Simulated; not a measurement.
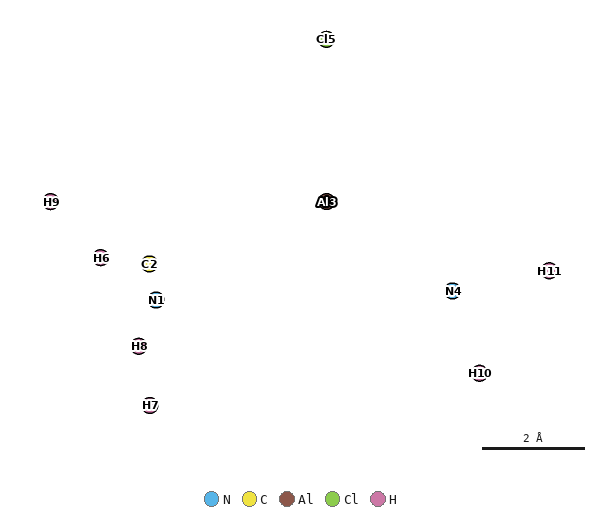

Fig. 1: The input geometry (stick view, seen at a tilt; atoms are numbered from 1 in the order of the input). Sticks are drawn by distance; a stretched bond gets none, so the picture shows separate pieces.

Single-point calculation of CH6AlClN2

- system: CH6AlClN2
- method: RKS rPW86-PBE/STO-3G

Some settings of this run were made unusual or wrong on purpose. The geometry comes from this level: PBE0-D4/def2-TZVP. Figures and captions count atoms from 1; the log counts them from 0 in places.

## Output
```
Functional definition: rPW86-PBE
  name "rPW86-PBE"
  cite "Murray, Lee & Langreth, J. Chem. Theory Comput. 5, 2754 (2009) doi:10.1021/ct900365q"
  cite "Perdew, Burke & Ernzerhof, Phys. Rev. Lett. 77, 3865 (1996) doi:10.1103/PhysRevLett.77.3865"
  parent pbe
  exchange = rpw86_x
  correlation = pbe_c
593 factors; integrals over basis functions are off by at most 9.1e-3 eV
mean field evaluation 1: about -22912.6744 eV, gradient 5.9e1 eV
mean field evaluation 2: about -22512.8901 eV, gradient 9.6e1 eV
mean field evaluation 4: about -22814.1871 eV, gradient 9.5e1 eV
mean field evaluation 8: about -22951.8151 eV, gradient 8.5e0 eV
mean field evaluation 16: about -22952.6721 eV, gradient 7.6e-1 eV
mean field evaluation 32: about -22952.6931 eV, gradient 5.5e-1 eV
mean field evaluation 64: about -22854.2787 eV, gradient 5.3e1 eV
mean field evaluation 96: about -22952.6934 eV, gradient 4.3e-2 eV
mean field evaluation 128: about -22948.5446 eV, gradient 1.1e1 eV
mean field evaluation 160: about -22952.6599 eV, gradient 4.4e-1 eV
mean field evaluation 192: about -22951.7627 eV, gradient 1.2e1 eV
mean field -22952.69493352 eV, -843.4959809113 hartree, gradient 1.1e-8 eV, S^2 0.000000; 8 other end points of the search recorded, 0 dependent functions left out
the calculation of the forces begins
reference -22952.69495243 eV, -843.4959816065 hartree; 28, 28 occupied and 11, 11 virtual orbitals, 593 factors
Total energy: -22952.69495243 eV, -843.4959816065 hartree
Atom 0 at    -1.968235     0.828507     1.234419 Å, force    -2.129246     0.732796     0.768541 eV/Å
Atom 1 at    -2.247629    -0.544305    -0.847243 Å, force    -2.696717    -0.800364     0.586930 eV/Å
Atom 2 at     1.399181     0.610005    -1.119307 Å, force     0.513520     0.325078     0.040427 eV/Å
Atom 3 at     3.685983    -1.115819    -0.021867 Å, force     3.494832    -2.135165     1.237423 eV/Å
Atom 4 at     1.808604     4.080452    -2.369443 Å, force    -0.095871    -0.877475     0.310579 eV/Å
Atom 5 at    -2.892956     2.300078     1.267739 Å, force     2.120169    -4.386748     0.071888 eV/Å
Atom 6 at    -2.240463    -0.368844     2.918086 Å, force     0.058505     2.236227    -2.940915 eV/Å
Atom 7 at    -2.726137    -2.803167    -0.649411 Å, force     0.645527     2.869097    -0.152613 eV/Å
Atom 8 at    -4.133765     0.014364    -2.172370 Å, force     2.249104    -0.606681     1.595192 eV/Å
Atom 9 at     3.989870    -3.073195     0.503677 Å, force    -0.551471     3.889354    -1.086515 eV/Å
Atom 10 at     5.681269    -0.460272     0.205326 Å, force    -3.608351    -1.246119    -0.430938 eV/Å
Dipole moment:     0.377234    -0.984671     0.173784 e Å
```

This output came from the following input.

## Input file
```yaml
crystal:
  periodic: [false, false, false]
  atoms:
    - {symbol: N, position_ang: [-1.968235, 0.828507, 1.234419]}
    - {symbol: C, position_ang: [-2.247629, -0.544305, -0.847243]}
    - {symbol: Al, position_ang: [1.399181, 0.610005, -1.119307]}
    - {symbol: N, position_ang: [3.685983, -1.115819, -0.021867]}
    - {symbol: Cl, position_ang: [1.808604, 4.080452, -2.369443]}
    - {symbol: H, position_ang: [-2.892956, 2.300078, 1.267739]}
    - {symbol: H, position_ang: [-2.240463, -0.368844, 2.918086]}
    - {symbol: H, position_ang: [-2.726137, -2.803167, -0.649411]}
    - {symbol: H, position_ang: [-4.133765, 0.014364, -2.172370]}
    - {symbol: H, position_ang: [3.989870, -3.073195, 0.503677]}
    - {symbol: H, position_ang: [5.681269, -0.460272, 0.205326]}
basis:
  gaussian: {orbitals: STO-3G, fitting: {mean_field: def2-universal-jkfit}}
hamiltonian: {xc: {name: rPW86-PBE}}
accuracy: high
output: {forces: true}
```

Run as:
```bash
dft run in.yaml --threads 4 --pin off --events-out ev --progress --plain --max-ram 10444MiB
```

## What the run reported

```tsv
quantity	value
outcome	converged
total energy	−22952.6950 eV
SCF solution under orbital rotations	stable
largest force (length of the vector)	4.873 eV/Å
dipole moment	5.13 D
hardware	4 threads of Arm Neoverse V1, 23 GiB of memory available, shared host
wall time	27 s (CPU time 1.7 min)
peak memory	0.45 GiB
```

## Diagnosis

The input was spoiled on purpose: the coordinates are scaled as if typed in the wrong unit. The run converged all the same; its numbers are those of the faulty input and shouldn't be used.
